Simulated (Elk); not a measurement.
## CsBr: optical spectrum from first principles

Wanted: where CsBr starts to absorb, how strongly, and its refractive index. The cell comes from an older database entry, whose edges can differ from later determinations, mostly by under a per cent.

Main program and level: Elk 11.2.3 (patched build); DFT, PBE, all-electron APW+lo, Dirac cores, scalar-relativistic bands, independent-particle optical response without local fields.

The database entry behind the starting cell differs from later determinations by our own check (0.1 to 0.3 % short, probably kX units), so it need not match the best structure at ambient conditions.

### Step 1. The starting structure

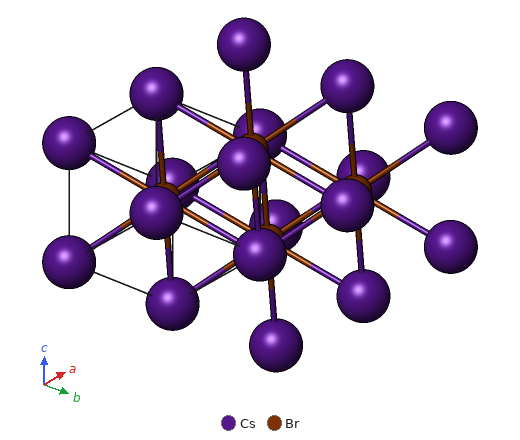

The starting structure, seen from a free direction (caesium purple, bromine brown). 2×2×1 cells are drawn. Some periodic images of atoms are drawn too.

### Step 2. Ground state

The self-consistent density comes first; it also tells whether there is a gap, which decides the occupations and the need for a Drude term.

This step: DFT, PBE, all-electron APW+lo, Dirac cores, scalar-relativistic bands, ground state (Elk 11.2.3 (patched build)).

elk.in

```
tasks
  0
  120

xctype
  20

nempty
  14

lorbcnd
  .true.

rgkmax
  7.0

swidth
  0.0018375

maxscl
  100

epsengy
  1e-05

sppath
  './'

avec
  8.099366170146 0.000000000000 0.000000000000
  0.000000000000 8.099366170146 0.000000000000
  0.000000000000 0.000000000000 8.099366170146

atoms
  2
  'Cs.in'
  1
  0.000000000000 0.000000000000 0.000000000000   0.000 0.000 0.000
  'Br.in'
  1
  0.500000000000 0.500000000000 0.500000000000   0.000 0.000 0.000

ngridk
  8 8 8
```

The run is started by

```sh
> OMP_NUM_THREADS=4 elk
```

Numbers of over 12 decimals in the logs are rounded to 6 here.

Log:

```text
┌─────────────────────────┐
│ Elk code version 11.2.3 │
└─────────────────────────┘

All units are atomic (Hartree, Bohr, etc.)

┌─────────────────────────────────────────────────┐
│ Ground-state run starting from atomic densities │
└─────────────────────────────────────────────────┘

Lattice vectors :
   8.099366170       0.000000000       0.000000000
   0.000000000       8.099366170       0.000000000
   0.000000000       0.000000000       8.099366170

Reciprocal lattice vectors :
  0.7757625937       0.000000000       0.000000000
   0.000000000      0.7757625937       0.000000000
   0.000000000       0.000000000      0.7757625937

Unit cell volume      :    531.3162530
Brillouin zone volume :   0.4668598260

Muffin-tin inner radius fraction :   0.1000000000E-01

Nuclei treated as point charges

Species : 1 (Cs)
 parameters loaded from : Cs.in
 name : caesium
 nuclear charge    :   -55.00000000
 electronic charge :    55.00000000
 atomic mass :    242271.8146
 muffin-tin radius :    2.800000000
 number of radial points in muffin-tin :   1393
 inner part over the whole radius :   0.9975634425E-02
 number on inner part of muffin-tin    :    996
 approximate nuclear radius :   0.9115647269E-04
 number of mesh points to nuclear radius :    503
 atomic positions (lattice), magnetic fields (Cartesian) :
  1 :   0.00000000  0.00000000  0.00000000    0.00000000  0.00000000  0.00000000

Species : 2 (Br)
 parameters loaded from : Br.in
 name : bromine
 nuclear charge    :   -35.00000000
 electronic charge :    35.00000000
 atomic mass :    145656.0816
 muffin-tin radius :    2.400000000
 number of radial points in muffin-tin :    993
 inner part over the whole radius :   0.9934012010E-02
 number on inner part of muffin-tin    :    703
 approximate nuclear radius :   0.7858070945E-04
 number of mesh points to nuclear radius :    344
 atomic positions (lattice), magnetic fields (Cartesian) :
  1 :   0.50000000  0.50000000  0.50000000    0.00000000  0.00000000  0.00000000

Total number of atoms per unit cell :    2
Total muffin-tin volume :    149.8581584
 ratio of muffin-tin to unit cell volume :   0.2820507702

Spin treatment :
 spin-unpolarised

Number of Bravais lattice symmetries :   48
Number of crystal symmetries         :   48
Crystal has inversion symmetry
Real symmetric eigensolver will be used

k-point grid :      8     8     8
k-point offset :    0.000000000       0.000000000       0.000000000
k-point set is reduced with full crystal symmetry group
Total number of k-points :       35

Muffin-tin radius times maximum |G+k| :    7.000000000
 using average radius
Maximum |G+k| for APW functions       :    2.692307692
Maximum (1/2)|G+k|²                   :    3.624260355
Maximum |G| for potential and density :    12.00000000
Constant for pseudocharge density :    8
 order of it for each species :   15  15
 order of it for pair densities of each species (exact exchange by exxq0 0: 15) :   11   8
Radial integration step length :    1

G-vector grid sizes :     32    32    32
Number of G-vectors :    15515

Maximum angular momentum used for
 APW functions            :    8
 outer part of muffin-tin :    6
 inner part of muffin-tin :    2

Total nuclear charge    :   -90.00000000
Total core charge       :    54.00000000
Total valence charge    :    36.00000000
Total excess charge     :    0.000000000
Total electronic charge :    90.00000000

Effective Wigner radius, rₛ :    1.121176520

Number of empty states         :     28
Total number of valence states :     47
Total number of core states    :     54

Conduction state local-orbitals added automatically
Third-order local-orbitals added for an l without core states : F
Total number of local-orbitals :    131

Exchange-correlation functional :     20     0     0
 Perdew-Burke-Ernzerhof, Phys. Rev. Lett. 77, 3865 (1996)
 gradient requirement :    1
 generalised gradient approximation (GGA)

Smearing type :    3
 Fermi-Dirac
Smearing width :   0.1837500000E-02
Effective electronic temperature (K) :    580.2366081

Mixing type :    3
 Broyden mixing, J. Phys. A: Math. Gen. 17, L317 (1984)

Kohn-Sham potential initialised from atomic data

┌──────────────────────────────┐
│ Self-consistent loop started │
└──────────────────────────────┘

┌─────────────────┐
│ Loop number : 1 │
└─────────────────┘

Energies :
 Fermi                       :    -0.46413444621250E-01
 sum of occupied eigenvalues :     -6305.8345775598
 electron kinetic            :      10968.226757801
 core electron kinetic       :      10493.477423079
 Coulomb                     :     -21080.716857636
 Coulomb potential           :     -16893.568177358
 nuclear-nuclear             :     -935.00944742894
 electron-nuclear            :     -23410.988955623
 Hartree                     :      3265.2815454164
 Madelung                    :     -12633.932768957
 xc potential                :     -380.49315800182
 exchange                    :     -280.40794729324
 correlation                 :     -4.693601
 electron entropic           :    -0.43951283972617E-11
 total energy                :     -10397.591647880

Density of states at Fermi energy :   0.5442722888E-07
 (states/Hartree/unit cell)

Estimated indirect band gap :   0.1829190019
 from k-point 1 to k-point 1
Estimated direct band gap   :   0.1829190019
 at k-point 1

Charges :
 core                        :    54.00000000
 valence                     :    36.00000000
 interstitial                :    3.487012702
 muffin-tins (core leakage)
  species : 1 (Cs)
   atom 1                    :    52.90609183     (  0.1218878673E-04)
  species : 2 (Br)
   atom 1                    :    33.60689546     (  0.2270669566E-04)
 total in muffin-tins        :    86.51298730
 total calculated charge     :    89.99997040
 total charge                :    90.00000000
 error                       :   0.2959987327E-04

┌─────────────────┐
│ Loop number : 2 │
└─────────────────┘

Energies :
 Fermi                       :    -0.44989370566759E-01
 sum of occupied eigenvalues :     -6305.7540952709
 electron kinetic            :      10967.664115875
 core electron kinetic       :      10493.127639943
 Coulomb                     :     -21080.712491190
 Coulomb potential           :     -16893.552943131
 nuclear-nuclear             :     -935.00944742894
 electron-nuclear            :     -23410.994292691
 Hartree                     :      3265.2912489303
 Madelung                    :     -12633.936019625
 xc potential                :     -379.86526801538
 exchange                    :     -280.40764228706
 correlation                 :     -4.693615
 electron entropic           :    -0.43959754116575E-11
 total energy                :     -10398.149632127

Density of states at Fermi energy :   0.5443410199E-07
 (states/Hartree/unit cell)

Estimated indirect band gap :   0.1825994829
 from k-point 1 to k-point 1
Estimated direct band gap   :   0.1825994829
 at k-point 1

Charges :
 core                        :    54.00000000
 valence                     :    36.00000000
 interstitial                :    3.487272848
 muffin-tins (core leakage)
  species : 1 (Cs)
   atom 1                    :    52.90788508     (  0.1218375775E-04)
  species : 2 (Br)
   atom 1                    :    33.60484207     (  0.2271560886E-04)
 total in muffin-tins        :    86.51272715
 total calculated charge     :    89.99997035
 total charge                :    90.00000000
 error                       :   0.2964806184E-04

RMS change in Kohn-Sham potential (target) :   0.1524319520     (  0.1000000000E-05)
Absolute change in total energy (target)   :   0.5579842463     (  0.1000000000E-04)

[... 14 loops left out ...]

┌──────────────────┐
│ Loop number : 17 │
└──────────────────┘

Energies :
 Fermi                       :     0.95775896881661E-01
 sum of occupied eigenvalues :     -6295.7906604853
 electron kinetic            :      10968.298422336
 core electron kinetic       :      10492.891380672
 Coulomb                     :     -21080.258767564
 Coulomb potential           :     -16892.204370438
 nuclear-nuclear             :     -935.00944742894
 electron-nuclear            :     -23411.295546680
 Hartree                     :      3266.0462265445
 Madelung                    :     -12634.156582345
 xc potential                :     -371.88471238326
 exchange                    :     -280.40339598369
 correlation                 :     -4.694820
 electron entropic           :    -0.43923890780897E-11
 total energy                :     -10397.058561017

Density of states at Fermi energy :   0.5442442508E-07
 (states/Hartree/unit cell)

Estimated indirect band gap :   0.1675189357
 from k-point 1 to k-point 1
Estimated direct band gap   :   0.1675189357
 at k-point 1

Charges :
 core                        :    54.00000000
 valence                     :    36.00000000
 interstitial                :    3.466248486
 muffin-tins (core leakage)
  species : 1 (Cs)
   atom 1                    :    53.02494102     (  0.1204182644E-04)
  species : 2 (Br)
   atom 1                    :    33.50881050     (  0.2293625456E-04)
 total in muffin-tins        :    86.53375151
 total calculated charge     :    89.99996756
 total charge                :    90.00000000
 error                       :   0.3244485987E-04

RMS change in Kohn-Sham potential (target) :   0.5799769374E-08 (  0.1000000000E-05)
Absolute change in total energy (target)   :   0.2910626790E-05 (  0.1000000000E-04)

Convergence targets achieved

┌──────────────────┐
│ Loop number : 18 │
└──────────────────┘

Energies :
 Fermi                       :     0.95775894987612E-01
 sum of occupied eigenvalues :     -6295.7906604633
 electron kinetic            :      10968.298422382
 core electron kinetic       :      10492.891380675
 Coulomb                     :     -21080.258767579
 Coulomb potential           :     -16892.204370457
 nuclear-nuclear             :     -935.00944742894
 electron-nuclear            :     -23411.295546686
 Hartree                     :      3266.0462265351
 Madelung                    :     -12634.156582351
 xc potential                :     -371.88471238818
 exchange                    :     -280.40339598301
 correlation                 :     -4.694820
 electron entropic           :    -0.43923890780897E-11
 total energy                :     -10397.058560985

Density of states at Fermi energy :   0.5442442425E-07
 (states/Hartree/unit cell)

Estimated indirect band gap :   0.1675189357
 from k-point 1 to k-point 1
Estimated direct band gap   :   0.1675189357
 at k-point 1

Charges :
 core                        :    54.00000000
 valence                     :    36.00000000
 interstitial                :    3.466248491
 muffin-tins (core leakage)
  species : 1 (Cs)
   atom 1                    :    53.02494101     (  0.1204182476E-04)
  species : 2 (Br)
   atom 1                    :    33.50881050     (  0.2293625647E-04)
 total in muffin-tins        :    86.53375151
 total calculated charge     :    89.99996756
 total charge                :    90.00000000
 error                       :   0.3244484955E-04

┌──────────────────────────────┐
│ Self-consistent loop stopped │
└──────────────────────────────┘

Wrote STATE.OUT
```

The job ended after 11 s (4 threads of Arm Neoverse V2, shared host; peak memory 0.12 GiB).

Numbers from this step:

| Property | Result |
| --- | --- |
| total energy | -10397 Ha |
| Fermi energy | 2.606 eV |
| DOS at the Fermi level | 2.00e-9 states/eV/cell |
| gap on the k-mesh | 4.558 eV |
| direct gap on the mesh | 4.558 eV |

There is a gap, 4.56 eV on this mesh (points off the mesh can give less), so no carriers' term is needed.

### Step 3. Independent particles

The spectrum is a sum over vertical transitions between filled and empty bands at the fixed density, so many empty bands are needed.

This step: DFT, PBE, all-electron APW+lo, Dirac cores, scalar-relativistic bands, independent-particle optical response without local fields (Elk 11.2.3 (patched build)).

elk.in, as its differences from that of step 2:

```diff
@@ -1,4 +1,6 @@
 tasks
-  0
-  120
+  121
+
+optcomp
+  1 1
 
@@ -17,9 +19,7 @@
 swidth
-  0.0018375
+  0.0055124
 
-maxscl
-  100
-
-epsengy
-  1e-05
+wplot
+  400 100 0
+  0.0 0.80849
```

The run is started by

```sh
> OMP_NUM_THREADS=4 elk
```

Log:

```text
┌─────────────────────────────────┐
│ Elk code version 11.2.3 started │
└─────────────────────────────────┘

Info(readinput): the functional depends on the density's gradient
 muffin-tin radial points multiplied by    2.00000
 (not where nrmtscf is given)

┌────────────────────┐
│ Current task : 121 │
└────────────────────┘

Info(dielectric):
 dielectric tensor written to EPSILON_ij.OUT
 optical conductivity written to SIGMA_ij.OUT
 for components
  i = 1, j = 1

┌──────────────────┐
│ Elk code stopped │
└──────────────────┘
```

The job ended after 1.1 s (4 threads; peak memory 0.04 GiB; 4.8 s of CPU time).

Read-outs, printed or worked out from the files:

| Quantity | Value |
| --- | --- |
| electronic dielectric constant ε∞, mean over x, y and z (by symmetry where fewer were run) | 3.35 |
| main peak of Im epsilon, first axis | 6.422 eV |

The Im ε, E ∥ x has structure finer than the step of the table below, so its rows give means over 2 eV, whole bins alone (the curve runs from 0 to 21.9 eV). Peaks (eV: height): 6.4: 5.13, 8.4: 4.47, 12.1: 4.34, 14.7: 3.37, 18.2: 1.24.

Values under the direct gap are tails of Lorentzian lines. Table of Im ε, E ∥ x by photon energy; means over each step:

| photon energy (eV) | Im ε, E ∥ x |
| --- | --- |
| 2 | 0.0259 |
| 4 | 0.190 |
| 6 | 3.09 |
| 8 | 3.64 |
| 10 | 1.41 |
| 12 | 3.09 |
| 14 | 3.06 |
| 16 | 1.48 |
| 18 | 0.906 |
| 20 | 0.443 |

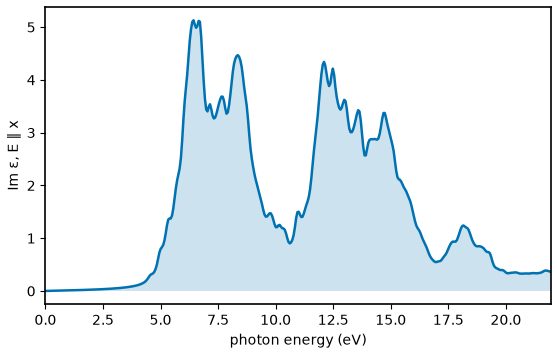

Im ε, E ∥ x against photon energy.

Table of Re ε, E ∥ x by photon energy:

| photon energy (eV) | Re ε, E ∥ x |
| --- | --- |
| 0 | 3.35 |
| 1 | 3.38 |
| 2 | 3.50 |
| 3 | 3.73 |
| 4 | 4.20 |
| 5 | 5.23 |
| 6 | 6.29 |
| 7 | 2.36 |
| 8 | 2.60 |
| 9 | 0.0602 |
| 10 | 1.20 |
| 11 | 2.43 |
| 12 | 2.87 |
| 13 | 0.622 |
| 14 | 0.364 |
| 15 | -0.946 |
| 16 | -1.18 |
| 17 | -0.304 |
| 18 | 0.143 |
| 19 | -0.315 |
| 20 | -0.129 |
| 21 | 0.117 |

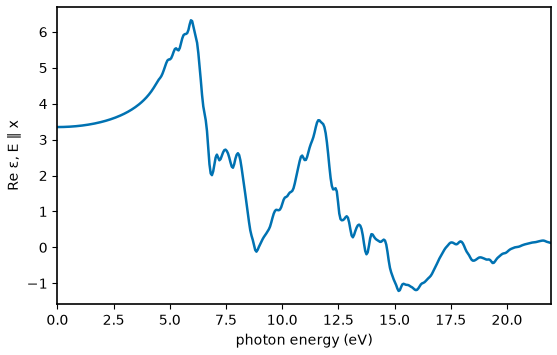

Re ε, E ∥ x, plotted against photon energy.

The loss function −Im 1/ε at q → 0, E ∥ x has structure finer than the step of the table below, so its rows give means over 1 eV, whole bins alone (the curve runs from 0 to 21.9 eV). Peaks (eV: height): 9.5: 0.569, 17.2: 1.67, 20.6: 2.99.

Values under the direct gap are tails of Lorentzian lines. Loss function −Im 1/ε at q → 0, E ∥ x against energy loss; means over each step:

| energy loss (eV) | loss function −Im 1/ε at q → 0, E ∥ x |
| --- | --- |
| 1 | 9.4e-4 |
| 2 | 0.00201 |
| 3 | 0.00347 |
| 4 | 0.00677 |
| 5 | 0.0269 |
| 6 | 0.0722 |
| 7 | 0.177 |
| 8 | 0.192 |
| 9 | 0.403 |
| 10 | 0.407 |
| 11 | 0.167 |
| 12 | 0.172 |
| 13 | 0.283 |
| 14 | 0.341 |
| 15 | 0.329 |
| 16 | 0.450 |
| 17 | 1.19 |
| 18 | 0.936 |
| 19 | 1.07 |
| 20 | 2.39 |
| 21 | 2.68 |

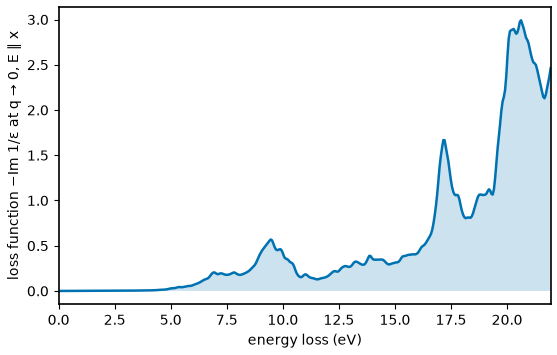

Loss function −Im 1/ε at q → 0, E ∥ x against energy loss.

The reflectivity at normal incidence, E ∥ x has structure finer than the step of the table below, so its rows give means over 1 eV, whole bins alone (the curve runs from 0 to 21.9 eV). Peaks (eV: height): 6.4: 24.4, 8.8: 25.6, 13.7: 25.7, 16.7: 45.9, 19.5: 40.4.

Table of reflectivity at normal incidence, E ∥ x by photon energy; means over each step:

| photon energy (eV) | reflectivity at normal incidence, E ∥ x (%) |
| --- | --- |
| 1 | 8.76 |
| 2 | 9.21 |
| 3 | 10.1 |
| 4 | 12.0 |
| 5 | 15.6 |
| 6 | 21.5 |
| 7 | 19.9 |
| 8 | 20.2 |
| 9 | 20.2 |
| 10 | 6.65 |
| 11 | 8.08 |
| 12 | 19.0 |
| 13 | 22.0 |
| 14 | 22.4 |
| 15 | 31.4 |
| 16 | 40.4 |
| 17 | 32.1 |
| 18 | 17.5 |
| 19 | 30.0 |
| 20 | 30.7 |
| 21 | 17.1 |

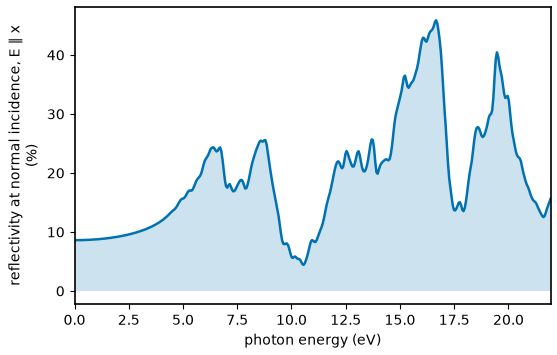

Reflectivity at normal incidence, E ∥ x against photon energy.

Table of refractive index n and extinction k by photon energy:

| photon energy (eV) | n | k |
| --- | --- | --- |
| 0 | 1.83 | 0 |
| 2 | 1.87 | 0.00653 |
| 4 | 2.05 | 0.0266 |
| 6 | 2.59 | 0.635 |
| 8 | 1.88 | 0.960 |
| 10 | 1.21 | 0.505 |
| 12 | 1.99 | 1.04 |
| 14 | 1.25 | 1.10 |
| 16 | 0.578 | 1.23 |
| 18 | 0.799 | 0.704 |
| 20 | 0.350 | 0.501 |

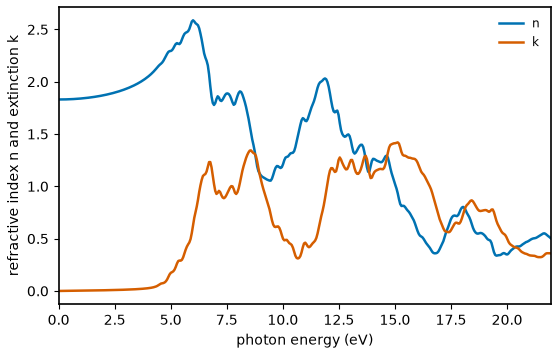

Refractive index n and extinction k against photon energy.

From ε follow the optical constants at some laser and lamp lines:

| wavelength (nm) | n | k | R (%) | 1/α |
| --- | --- | --- | --- | --- |
| 1550 | 1.84 | 0.002 | 8.7 | 54 µm |
| 633 | 1.87 | 0.006 | 9.2 | 7.9 µm |
| 532 | 1.89 | 0.008 | 9.4 | 5.2 µm |
| 450 | 1.91 | 0.011 | 9.8 | 3.4 µm |
| 405 | 1.94 | 0.013 | 10.2 | 2.5 µm |
| 308 | 2.05 | 0.027 | 11.9 | 898 nm |
| 248 | 2.29 | 0.172 | 15.7 | 115 nm |

Below the direct gap, k and the depth come from the tails of the Lorentzian lines, not from transitions.

Rows near the edge hang on the gap, which this functional as a rule makes too small, and phonon-assisted absorption is left out.

### Step 4. Summary of results

| Property | Result |
| --- | --- |
| electronic dielectric constant ε∞, mean over x, y and z (by symmetry where fewer were run) (independent particles) | 3.35 |
| main peak of Im epsilon, first axis | 6.42 eV |

**Reading.** At this level (PBE, independent particles) CsBr has ε∞ = 3.35 and n = 1.84 at 1550 nm, and Im ε peaks at 6.4 eV. On the mesh the gap is 4.56 eV and the least direct gap 4.56 eV. Distinct maxima of Im ε, read by a parabola through the highest points, lie at 6.42 eV (5.1), 8.35 eV (4.5), 12.10 eV (4.3) and 12.48 eV (4.2). Excitons and phonon-assisted transitions are missing, and so are local fields; PBE gaps are as a rule too small, which pulls the onset down and ε∞ up. Spin-orbit coupling is left out although heavy atoms are present. The sum runs over mesh points, so small or evenly spaced maxima can still be ripples of the mesh.

[Machine, clock and banner lines and Python warnings are left out of the logs.]

[Logs are printed without paths, hosts, clocks, repeated set-up lines and the standing remarks that a program may print on its own settings, such as how far it seeks lower states.]

[Hosts, paths, dates, database ids (printed as entryN), source tags and the programs' standing remarks are cut or masked in the printed files.]
